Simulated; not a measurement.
**LaN3H6: molecular dynamics (part 1 of 2)**

- system: LaN3H6 (La(NH2)3)
- method: RKS revPBE-d4/def2-SVP

The geometry comes from this level: r2SCAN-D4/def2-SVP. Figures and captions count atoms from 1; the log counts them from 0 in places.

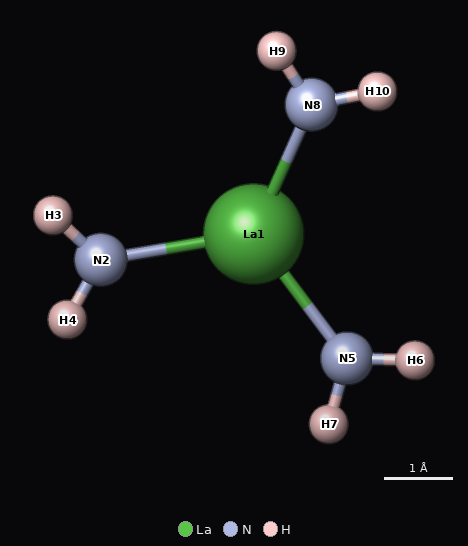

The structure as given in the input (ball-and-stick view, seen at a tilt; atoms are numbered from 1 in the order of the input). Sticks mark near contacts.

The input:
```yaml
crystal:
  periodic: [false, false, false]
  atoms:
    - {symbol: La, position_ang: [-0.042005, 0.022792, -0.422948]}
    - {symbol: N, position_ang: [2.270479, 0.035383, -0.280795]}
    - {symbol: H, position_ang: [2.895101, -0.774663, -0.242178]}
    - {symbol: H, position_ang: [2.882345, 0.845976, -0.152841]}
    - {symbol: N, position_ang: [-1.160030, 1.962404, 0.172600]}
    - {symbol: H, position_ang: [-2.147890, 2.058319, 0.423196]}
    - {symbol: H, position_ang: [-0.758108, 2.890645, 0.329918]}
    - {symbol: N, position_ang: [-1.124126, -1.989491, -0.040655]}
    - {symbol: H, position_ang: [-0.705882, -2.922095, 0.016401]}
    - {symbol: H, position_ang: [-2.109884, -2.129290, 0.197301]}
basis:
  gaussian: {orbitals: def2-SVP}
hamiltonian: {xc: {name: revPBE}, dispersion: d4}
md: {timestep: 2 fs, n_steps: 15, ensemble: nve, temperature: 300, initial_velocities: maxwell_boltzmann, seed: 922}
scf: {omitted_lower_state_checks: [starts]}
```

Run on 4 threads of Arm Neoverse V1, 23 GiB of memory available, shared host.

Launched with:
```bash
dft run in.yaml --threads 4 --pin off --events-out ev --progress --plain --max-ram 3916MiB
```

The program's output:
```
Functional definition: revPBE
  name "revPBE"
  cite "Zhang & Yang, Phys. Rev. Lett. 80, 890 (1998) doi:10.1103/PhysRevLett.80.890"
  cite "Perdew, Burke & Ernzerhof, Phys. Rev. Lett. 77, 3865 (1996) doi:10.1103/PhysRevLett.77.3865"
  parameter kappa = 1.245
  parameter beta = 0.06672455060314922
  exchange = pbe_x(kappa = kappa, mu = beta*pi^2/3)
  correlation = pbe_c(beta = beta)
these checks for a lower state are left out or cut short: starts
1112 factors; their error is unknown
mean field evaluation 1: about -5396.9690 eV, gradient 1.2e2 eV
mean field evaluation 2: about -5206.1902 eV, gradient 2.4e2 eV
mean field evaluation 4: about -5425.2922 eV, gradient 1.4e1 eV
mean field evaluation 8: about -5425.9236 eV, gradient 1.2e-1 eV
mean field evaluation 16: about -5425.8585 eV, gradient 4.3e-4 eV
mean field -5425.85846614 eV, -199.3966208516 hartree, gradient 7.5e-5 eV, S^2 0.000000; 0 other end points of the search recorded, 0 dependent functions left out
the calculation of the forces begins
reference -5425.85856788 eV, -199.3966245907 hartree; 19, 19 occupied and 85, 85 virtual orbitals, 1112 factors
md step     0: t =     0.00 fs  T =   300.0 K  F+E_penalty+E_count = -5426.24271347 eV  E_kin = 0.310224 eV  conserved = -5425.93248947 eV  (28 SCF iters)
these checks for a lower state are left out or cut short: starts, cluster_reference, orbital_swaps, neighbouring_geometries, increment
1112 factors; their error is unknown
mean field -5425.79688175 eV, -199.3943576671 hartree, gradient 1.4e-5 eV, S^2 0.000000; 0 other end points of the search recorded, 0 dependent functions left out
[... from here on the field's lines of each further geometry are left out, up to the last ...]
md step     1: t =     2.00 fs  T =   257.1 K  F+E_penalty+E_count = -5426.18245980 eV  E_kin = 0.265905 eV  conserved = -5425.91655482 eV  (29 SCF iters, 5 dispersion substeps)
md step     2: t =     4.00 fs  T =   219.5 K  F+E_penalty+E_count = -5426.14522185 eV  E_kin = 0.226944 eV  conserved = -5425.91827822 eV  (29 SCF iters, 5 dispersion substeps)
md step     3: t =     6.00 fs  T =   194.5 K  F+E_penalty+E_count = -5426.12463237 eV  E_kin = 0.201102 eV  conserved = -5425.92352999 eV  (29 SCF iters, 5 dispersion substeps)
md step     4: t =     8.00 fs  T =   177.8 K  F+E_penalty+E_count = -5426.09822292 eV  E_kin = 0.183850 eV  conserved = -5425.91437293 eV  (29 SCF iters, 5 dispersion substeps)
md step     5: t =    10.00 fs  T =   188.4 K  F+E_penalty+E_count = -5426.12028089 eV  E_kin = 0.194780 eV  conserved = -5425.92550062 eV  (30 SCF iters, 5 dispersion substeps)
md step     6: t =    12.00 fs  T =   140.7 K  F+E_penalty+E_count = -5426.06059121 eV  E_kin = 0.145529 eV  conserved = -5425.91506257 eV  (29 SCF iters, 5 dispersion substeps)
md step     7: t =    14.00 fs  T =   120.2 K  F+E_penalty+E_count = -5426.04940487 eV  E_kin = 0.124277 eV  conserved = -5425.92512805 eV  (29 SCF iters, 5 dispersion substeps)
md step     8: t =    16.00 fs  T =    64.8 K  F+E_penalty+E_count = -5425.97784959 eV  E_kin = 0.067041 eV  conserved = -5425.91080869 eV  (30 SCF iters, 5 dispersion substeps)
md step     9: t =    18.00 fs  T =    69.0 K  F+E_penalty+E_count = -5425.99431674 eV  E_kin = 0.071363 eV  conserved = -5425.92295377 eV  (31 SCF iters, 5 dispersion substeps)
md step    10: t =    20.00 fs  T =    86.9 K  F+E_penalty+E_count = -5426.00940051 eV  E_kin = 0.089820 eV  conserved = -5425.91958048 eV  (30 SCF iters, 5 dispersion substeps)
md step    11: t =    22.00 fs  T =   104.0 K  F+E_penalty+E_count = -5426.02498371 eV  E_kin = 0.107512 eV  conserved = -5425.91747164 eV  (29 SCF iters, 5 dispersion substeps)
md step    12: t =    24.00 fs  T =   123.1 K  F+E_penalty+E_count = -5426.05501650 eV  E_kin = 0.127280 eV  conserved = -5425.92773668 eV  (29 SCF iters, 5 dispersion substeps)
md step    13: t =    26.00 fs  T =   100.8 K  F+E_penalty+E_count = -5426.01623787 eV  E_kin = 0.104207 eV  conserved = -5425.91203128 eV  (29 SCF iters, 5 dispersion substeps)
md step    14: t =    28.00 fs  T =   120.2 K  F+E_penalty+E_count = -5426.04522916 eV  E_kin = 0.124256 eV  conserved = -5425.92097271 eV  (31 SCF iters, 5 dispersion substeps)
the calculation of the forces begins
reference -5425.67892938 eV, -199.3900229976 hartree; 19, 19 occupied and 85, 85 virtual orbitals, 1112 factors
these checks for a lower state are left out or cut short: starts
1112 factors; their error is unknown
mean field -5425.67882667 eV, -199.3900192230 hartree, gradient 1.7e-5 eV, S^2 0.000000; 0 other end points of the search recorded, 0 dependent functions left out
the calculation of the forces begins
reference -5425.67892938 eV, -199.3900229976 hartree; 19, 19 occupied and 85, 85 virtual orbitals, 1112 factors
md step    15: t =    30.00 fs  T =   136.3 K  F+E_penalty+E_count = -5426.05698772 eV  E_kin = 0.140977 eV  conserved = -5425.91601050 eV  (13 SCF iters, 5 dispersion substeps)
```

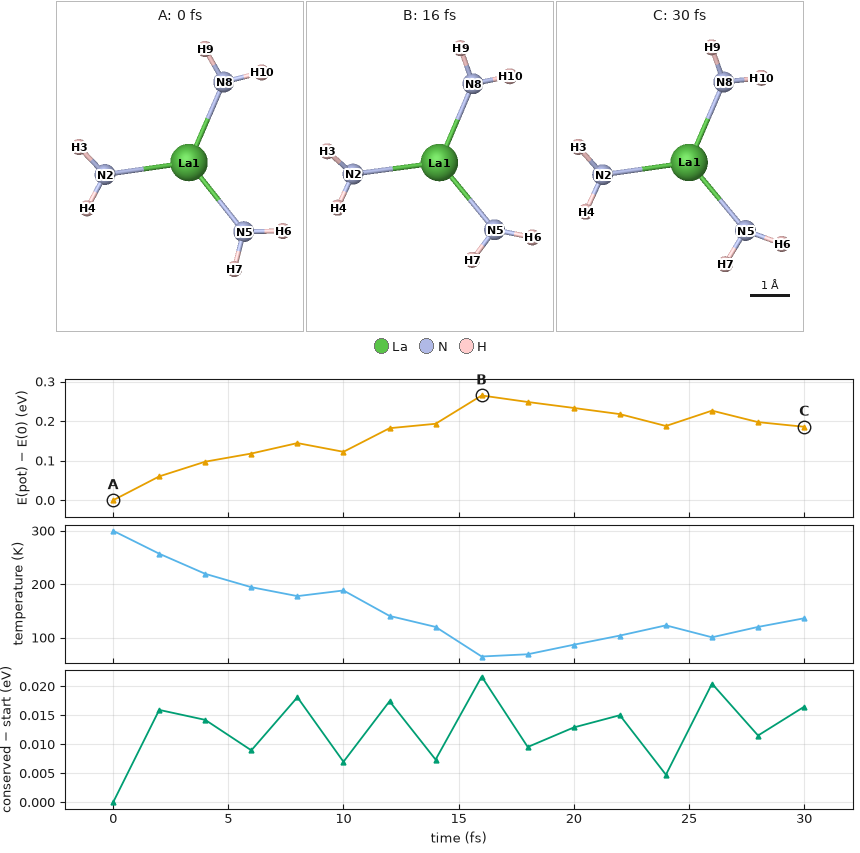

Frames of the molecular dynamics (ball-and-stick, seen on its broad side) above the curves, on which the letters mark them. The trajectory kept here has 16 frames over 30 fs. The temperature starts at 300 K, ranges from 65 to 300 K and averages 101 K over the second half. The potential energy ends 0.186 eV above its first value. The conserved quantity stays within 0.022 eV. After an unweighted best fit of the last frame on the first, the root-mean-square displacement is 0.20 Å, and H10 has moved furthest (0.33 Å).

```
Total energy: -5426.05709043 eV, -199.4039201596 hartree
Atom 0 at    -0.039828     0.020549    -0.400751 Å, force     0.299982    -0.176994    -0.127473 eV/Å
Atom 1 at     2.318258     0.043619    -0.357387 Å, force     0.227558     0.812902     0.211547 eV/Å
Atom 2 at     2.934649    -0.780325    -0.161983 Å, force    -0.115678     0.747537    -0.154128 eV/Å
Atom 3 at     2.893323     0.945577    -0.306951 Å, force    -0.449196    -1.451667     0.010026 eV/Å
Atom 4 at    -1.225904     1.942519     0.112215 Å, force     0.557841     0.911845     0.349358 eV/Å
Atom 5 at    -2.067520     2.383414     0.510271 Å, force    -0.303080    -0.335867    -0.123400 eV/Å
Atom 6 at    -0.553303     2.742350     0.233687 Å, force    -0.120349    -0.380439    -0.196558 eV/Å
Atom 7 at    -1.135956    -1.985255    -0.097678 Å, force    -0.424797     0.058056    -0.088905 eV/Å
Atom 8 at    -0.857507    -2.951004     0.141939 Å, force    -0.246576     0.112585    -0.095861 eV/Å
Atom 9 at    -2.178134    -1.958987    -0.208166 Å, force     0.574295    -0.297957     0.215393 eV/Å
Dipole moment:    -0.014249     0.040958    -0.139467 e Å
Checks for a lower state left out: starts
```

Trajectory as extended XYZ (Å, eV, eV/Å), 16 frames, from step=0 to step=15:
```
10
Properties=species:S:1:pos:R:3:forces:R:3 step=0 time_fs=0.0 energy=-5426.24271 temperature=300.0
La   -0.0420    0.0228   -0.4229   -0.0036   0.0037  -0.0602
N     2.2705    0.0354   -0.2808   -0.3170   0.0005  -0.0460
H     2.8951   -0.7747   -0.2422    0.2126  -0.2799   0.0129
H     2.8823    0.8460   -0.1528    0.2073   0.2797   0.0431
N    -1.1600    1.9624    0.1726    0.1474  -0.2537  -0.1058
H    -2.1479    2.0583    0.4232   -0.3404   0.0273   0.0852
H    -0.7581    2.8906    0.3299    0.1429   0.3149   0.0506
N    -1.1241   -1.9895   -0.0407    0.1416   0.2643  -0.0775
H    -0.7059   -2.9221    0.0164    0.1494  -0.3153   0.0163
H    -2.1099   -2.1293    0.1973   -0.3401  -0.0415   0.0813
10
Properties=species:S:1:pos:R:3:forces:R:3 step=1 time_fs=2.0 energy=-5426.18246 temperature=257.1
La   -0.0431    0.0230   -0.4208    0.2096  -0.0700  -0.1572
N     2.2777    0.0318   -0.2899    0.5818   0.8377   0.1933
H     2.8954   -0.8026   -0.2156   -0.0097   0.4948  -0.0059
H     2.8748    0.9076   -0.1480   -0.5493  -1.3120  -0.1637
N    -1.1643    1.9489    0.1607    0.6617   0.8577   0.1403
H    -2.1233    2.1034    0.4631   -0.6838  -0.0668   0.1277
H    -0.7242    2.8824    0.3472   -0.0956  -0.5390  -0.1780
N    -1.1184   -1.9825   -0.0452   -0.6712   0.1438   0.0791
H    -0.6978   -2.9164    0.0232   -0.0830  -0.2360   0.0479
H    -2.1412   -2.0884    0.1550    0.6396  -0.1102  -0.0834
10
Properties=species:S:1:pos:R:3:forces:R:3 step=2 time_fs=4.0 energy=-5426.14522 temperature=219.5
La   -0.0441    0.0231   -0.4186    0.4131  -0.1597  -0.2494
N     2.2864    0.0304   -0.2985    0.2062   0.5188   0.1887
H     2.8952   -0.8117   -0.1893   -0.0242   0.7304  -0.0324
H     2.8463    0.9191   -0.1495   -0.2401  -1.1983  -0.1170
N    -1.1668    1.9377    0.1492   -0.3742   1.3263   0.6606
H    -2.1248    2.1460    0.5078    0.2575  -0.3499  -0.2623
H    -0.6940    2.8535    0.3577   -0.0554  -0.5654  -0.2542
N    -1.1145   -1.9752   -0.0495   -0.5046  -0.2264   0.0769
H    -0.6929   -2.9198    0.0319   -0.3754   0.1687   0.0235
H    -2.1481   -2.0517    0.1095    0.6970  -0.2447  -0.0344
10
Properties=species:S:1:pos:R:3:forces:R:3 step=3 time_fs=6.0 energy=-5426.12463 temperature=194.5
La   -0.0450    0.0233   -0.4165    0.5826  -0.2327  -0.3313
N     2.2958    0.0305   -0.3066   -1.3188  -0.7049  -0.1415
H     2.8942   -0.7927   -0.1641    0.3086   0.1970   0.0122
H     2.8085    0.8846   -0.1555    0.8792   0.5952   0.1875
N    -1.1703    1.9301    0.1396   -1.1643   0.9139   0.8206
H    -2.1165    2.1752    0.5425    0.6374  -0.5107  -0.4981
H    -0.6659    2.8030    0.3585    0.3230   0.1309  -0.1350
N    -1.1121   -1.9685   -0.0536    0.3805  -0.2424  -0.0398
H    -0.7024   -2.9167    0.0414   -0.3778   0.1907   0.0060
H    -2.1282   -2.0244    0.0627   -0.2504  -0.3369   0.1194
```

The run behind this (10 atoms in its input) took 21 s of wall time on 4 threads of Arm Neoverse V1. The machine was shared, and the program was a development build.
